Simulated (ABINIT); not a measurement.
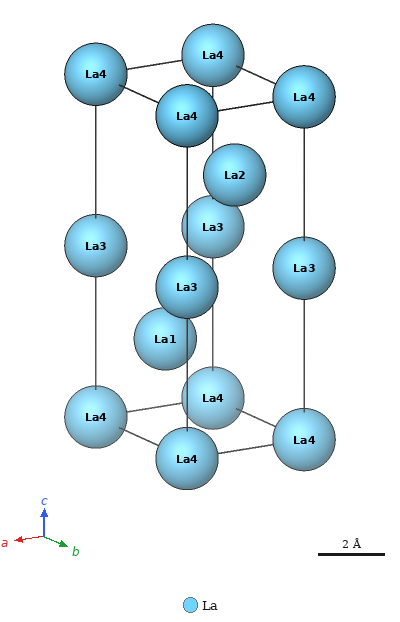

The structure as given in the input (spheres-only view of the cell of the calculation, seen at an oblique angle; atoms are numbered from 1 in the order of the input). An atom can appear more than once, as a periodic image.

# Run report: La, positron calculation (part 1 of 2)

System: La (4 atoms in the cell).
Method: Kohn-Sham DFT of a periodic cell, PBE, JTH PAW PBE v2.0, no spin polarisation (ABINIT 10.8.3).

The structure derives from an entry of the Crystallography Open Database.

### Output
```
.Version 10.8.3 of ABINIT
 DATASET    1 : space group P6_3/m m c (#194); Bravais hP (primitive hexag.)
================================================================================
 Values of the parameters that define the memory need for DATASET  1.
     intxc =       0    ionmov =       0      iscf =      17    lmnmax =      32
     lnmax =       8     mgfft =      90  mpssoang =       4    mqgrid =    5666
     natom =       4  nloc_mem =       2    nspden =       1   nspinor =       1
    nsppol =       1      nsym =      24    n1xccc =       1    ntypat =       1
    occopt =       3   xclevel =       2
       mpw =        2812          nfft =       65610          nkpt =          14
 PAW method is used; the additional fine FFT grid is defined by:
   mgfftf=       120    nfftf =    155520
================================================================================
================================================================================

 DATASET    2 : space group P6_3/m m c (#194); Bravais hP (primitive hexag.)
================================================================================
 Values of the parameters that define the memory need for DATASET  2.
     intxc =       0    ionmov =       0      iscf =      17    lmnmax =      32
     lnmax =       8     mgfft =      90  mpssoang =       4    mqgrid =    5666
     natom =       4  nloc_mem =       2    nspden =       1   nspinor =       1
    nsppol =       1      nsym =      24    n1xccc =       1    ntypat =       1
    occopt =       2   xclevel =       2
       mpw =        1401          nfft =       65610          nkpt =           1
 PAW method is used; the additional fine FFT grid is defined by:
   mgfftf=       120    nfftf =    155520
================================================================================
================================================================================

--------------------------------------------------------------------------------
------------- Echo of variables that govern the present computation ------------
--------------------------------------------------------------------------------
 -outvars: echo values of preprocessed input variables --------
            acell      1.0000000000E+00  1.0000000000E+00  1.0000000000E+00 Bohr
              amu      1.38905500E+02
             ecut      1.50000000E+01 Hartree
           getden1          0
           getden2          1
              ixc          11
      ixcpositron1          1
      ixcpositron2         11
           jdtset        1    2
           kptopt1          1
           kptopt2          0
         kptrlatt        6    0    0      0    6    0      0    0    2
          kptrlen1     4.27456049E+01
          kptrlen2     3.00000000E+01
            natom           4
            nband1         30
            nband2          1
           ndtset           2
            ngfft          27      27      90
          ngfftdg          36      36     120
             nkpt1         14
             nkpt2          1
            nline1          4
            nline2         10
           nnsclo1          0
           nnsclo2          2
            nstep          80
             nsym          24
           ntypat           1
           occopt1          3
           occopt2          2
        optforces1          2
        optforces2          0
        optstress1          1
        optstress2          0
        pawecutdg      3.00000000E+01 Hartree
         positron1          0
         positron2          1
           prtden1          1
           prtden2          0
        prtebands           0
           prteig           0
            prtwf           0
            rprim      7.1242674898E+00  0.0000000000E+00  0.0000000000E+00
                      -3.5621337449E+00  6.1697966296E+00  0.0000000000E+00
                       0.0000000000E+00  0.0000000000E+00  2.2977179949E+01
           shiftk1     0.00000000E+00  0.00000000E+00  0.00000000E+00
           shiftk2     5.00000000E-01  5.00000000E-01  5.00000000E-01
          spgroup         194
           toldfe1     0.00000000E+00 Hartree
           toldfe2     1.00000000E-07 Hartree
           tolvrs1     1.00000000E-10
           tolvrs2     0.00000000E+00
           tsmear1     4.99790782E-03 Hartree
           tsmear2     1.00000000E-02 Hartree
            typat      1  1  1  1
           useylm           1
           xangst      1.8849999987E+00  1.0883052567E+00  3.0397499979E+00
                       8.6908912868E-17  2.1766105134E+00  9.1192499938E+00
                       0.0000000000E+00  0.0000000000E+00  6.0794999959E+00
                       0.0000000000E+00  0.0000000000E+00  0.0000000000E+00
            xcart      3.5621337449E+00  2.0565988765E+00  5.7442949873E+00
                       1.6423404322E-16  4.1131977531E+00  1.7232884962E+01
                       0.0000000000E+00  0.0000000000E+00  1.1488589975E+01
                       0.0000000000E+00  0.0000000000E+00  0.0000000000E+00
             xred      6.6666666667E-01  3.3333333333E-01  2.5000000000E-01
                       3.3333333333E-01  6.6666666667E-01  7.5000000000E-01
                       0.0000000000E+00  0.0000000000E+00  5.0000000000E-01
                       0.0000000000E+00  0.0000000000E+00  0.0000000000E+00
            znucl       57.00000

================================================================================

 chkinp: Checking input parameters for consistency, jdtset=   1.

 chkinp: Checking input parameters for consistency, jdtset=   2.

================================================================================
== DATASET  1 ==================================================================

--- !DatasetInfo
iteration_state: {dtset: 1, }
dimensions: {natom: 4, nkpt: 14, mband: 30, nsppol: 1, nspinor: 1, nspden: 1, mpw: 2812, }
cutoff_energies: {ecut:  15.0, pawecutdg:  30.0, }
electrons: {nelect:   4.40000000E+01, charge:   0.00000000E+00, occopt:   3.00000000E+00, tsmear:   4.99790782E-03, }
meta: {optdriver: 0, ionmov: 0, optcell: 0, iscf: 17, paral_kgb: 0, }
...

 Exchange-correlation functional for the present dataset will be:
  GGA: Perdew-Burke-Ernzerhof functional - ixc=11
  J.P.Perdew, K.Burke, M.Ernzerhof, PRL 77, 3865 (1996)

 Real(R)+Recip(G) space primitive vectors, cartesian coordinates (Bohr,Bohr^-1):
 R(1)=  7.1242675  0.0000000  0.0000000  G(1)=  0.1403653  0.0810399  0.0000000
 R(2)= -3.5621337  6.1697966  0.0000000  G(2)=  0.0000000  0.1620799  0.0000000
 R(3)=  0.0000000  0.0000000 22.9771799  G(3)=  0.0000000  0.0000000  0.0435214
 Unit cell volume ucvol=  1.0099684E+03 bohr^3
 Angles (23,13,12)=  9.00000000E+01  9.00000000E+01  1.20000000E+02 degrees

 Coarse grid specifications (used for wave-functions):

 getcut: wavevector=  0.0000  0.0000  0.0000  ngfft=  27  27  90
         ecut(hartree)=     15.000   => boxcut(ratio)=   2.09532

 Fine grid specifications (used for densities):

 getcut: wavevector=  0.0000  0.0000  0.0000  ngfft=  36  36 120
         ecut(hartree)=     30.000   => boxcut(ratio)=   2.04945

--- Pseudopotential description ------------------------------------------------
- pspini: atom type   1  psp file is ./La.GGA_PBE-JTH.xml
 Pseudopotential format is: paw10
 basis_size (lnmax)=  8 (lmn_size= 32), orbitals=   0   0   1   1   2   2   3   3
 Spheres core radius: rc_sph= 2.51647158
 Shapefunction is SIN type: shapef(r)=[sin(pi*r/rshp)/(pi*r/rshp)]**2
 Radius for shape functions =  1.95079210
 Compensation charge density is not taken into account in XC energy/potential

   1.11847763E+04                                ecore*ucvol(ha*bohr**3)
--------------------------------------------------------------------------------

================================================================================

--- !BeginCycle
iteration_state: {dtset: 1, }
solver: {iscf: 17, nstep: 80, nline: 4, wfoptalg: 10, }
tolerances: {tolvrs: 1.00E-10, }
...

     iter   Etot(hartree)      deltaE(h)  residm     nres2
 ETOT  1  -127.84268116258    -1.278E+02 2.573E-01 2.780E-01
 ETOT  2  -128.03289294098    -1.902E-01 1.054E-02 1.111E-01
 ETOT  3  -128.03269372868     1.992E-04 3.222E-03 1.252E-02
 ETOT  4  -128.03279160510    -9.788E-05 1.932E-03 3.332E-03
 ETOT  5  -128.03280005710    -8.452E-06 4.043E-04 4.000E-04
 ETOT  6  -128.03279727138     2.786E-06 1.028E-03 2.018E-05
 ETOT  7  -128.03279798887    -7.175E-07 2.506E-04 9.420E-06
 ETOT  8  -128.03279798337     5.499E-09 2.839E-04 2.797E-06
 ETOT  9  -128.03279798135     2.025E-09 1.350E-04 4.361E-08
 ETOT 10  -128.03279799116    -9.815E-09 1.019E-04 1.369E-08
 ETOT 11  -128.03279799678    -5.617E-09 7.418E-05 5.447E-09
 ETOT 12  -128.03279800055    -3.772E-09 1.276E-04 4.542E-10
 ETOT 13  -128.03279800311    -2.557E-09 7.569E-05 8.257E-11

 At SCF step   13       nres2   =  8.26E-11 < tolvrs=  1.00E-10 =>converged.

 Cartesian components of stress tensor (hartree/bohr^3)
  sigma(1 1)= -5.70075365E-06  sigma(3 2)=  0.00000000E+00
  sigma(2 2)= -5.70075393E-06  sigma(3 1)=  0.00000000E+00
  sigma(3 3)=  1.43415366E-06  sigma(2 1)=  0.00000000E+00

--- !ResultsGS
iteration_state: {dtset: 1, }
comment   : Summary of ground state results
lattice_vectors:
- [  7.1242675,   0.0000000,   0.0000000, ]
- [ -3.5621337,   6.1697966,   0.0000000, ]
- [  0.0000000,   0.0000000,  22.9771799, ]
lattice_lengths: [   7.12427,    7.12427,   22.97718, ]
lattice_angles: [ 90.000,  90.000, 120.000, ] # degrees, (23, 13, 12)
lattice_volume:   1.0099684E+03
convergence: {deltae: -2.557E-09, res2:  8.257E-11, residm:  7.569E-05, diffor: null, }
etotal    :  -1.28032798E+02
entropy   :   0.00000000E+00
fermie    :   1.55424528E-01
cartesian_stress_tensor: # hartree/bohr^3
- [ -5.70075365E-06,   0.00000000E+00,   0.00000000E+00, ]
- [  0.00000000E+00,  -5.70075393E-06,   0.00000000E+00, ]
- [  0.00000000E+00,   0.00000000E+00,   1.43415366E-06, ]
pressure_GPa:   9.7750E-02
xred      :
- [  6.6667E-01,   3.3333E-01,   2.5000E-01, La]
- [  3.3333E-01,   6.6667E-01,   7.5000E-01, La]
- [  0.0000E+00,   0.0000E+00,   5.0000E-01, La]
- [  0.0000E+00,   0.0000E+00,   0.0000E+00, La]
cartesian_forces: # hartree/bohr
- [ -5.19686717E-29,  -8.18294361E-30,  -2.28882427E-32, ]
- [  4.25198223E-29,   2.72764787E-30,   6.86647280E-32, ]
- [  4.72442470E-30,   2.72764787E-30,  -2.28882427E-32, ]
- [  4.72442470E-30,   2.72764787E-30,  -2.28882427E-32, ]
force_length_stats: {min:   5.45534376E-30, max:   5.26089719E-29, mean:   2.65317341E-29, }
...

 Integrated electronic density in atomic spheres:
 ------------------------------------------------
 Atom  Sphere_radius  Integrated_density
    1        2.51647          7.93697393
    2        2.51647          7.93697393
    3        2.51647          7.94104120
    4        2.51647          7.94104120

================================================================================

 ----iterations are completed or convergence reached----

 Mean square residual over all n,k,spin=   11.705E-07; max=  75.691E-06
 reduced coordinates (array xred) for    4 atoms
       0.666666666667      0.333333333333      0.250000000000
       0.333333333333      0.666666666667      0.750000000000
       0.000000000000      0.000000000000      0.500000000000
       0.000000000000      0.000000000000      0.000000000000
 rms dE/dt=  1.5052E-28; max dE/dt=  4.0390E-28; dE/dt below (all hartree)
    1       0.000000000000     -0.000000000000      0.000000000000
    2      -0.000000000000      0.000000000000     -0.000000000000
    3       0.000000000000      0.000000000000      0.000000000000
    4       0.000000000000      0.000000000000      0.000000000000

 cartesian coordinates (angstrom) at end:
    1      1.88499999871083     1.08830525669183     3.03974999793453
    2      0.00000000000000     2.17661051338367     9.11924999380358
    3      0.00000000000000     0.00000000000000     6.07949999586905
    4      0.00000000000000     0.00000000000000     0.00000000000000

 cartesian forces (hartree/bohr) at end:
    1     -0.00000000000000    -0.00000000000000    -0.00000000000000
    2      0.00000000000000     0.00000000000000     0.00000000000000
    3      0.00000000000000     0.00000000000000    -0.00000000000000
    4      0.00000000000000     0.00000000000000    -0.00000000000000
 frms,max,avg= 1.9669362E-29 5.1968672E-29   0.000E+00  0.000E+00  0.000E+00 h/b
```

Time and hardware: the ABINIT run behind this (4 atoms in its input) took 81 s of wall time on one thread of Intel Xeon Platinum 8259CL (Skylake/Cascade Lake). The command was `abinit run.abi > log 2>&1`. The host was shared with other jobs.
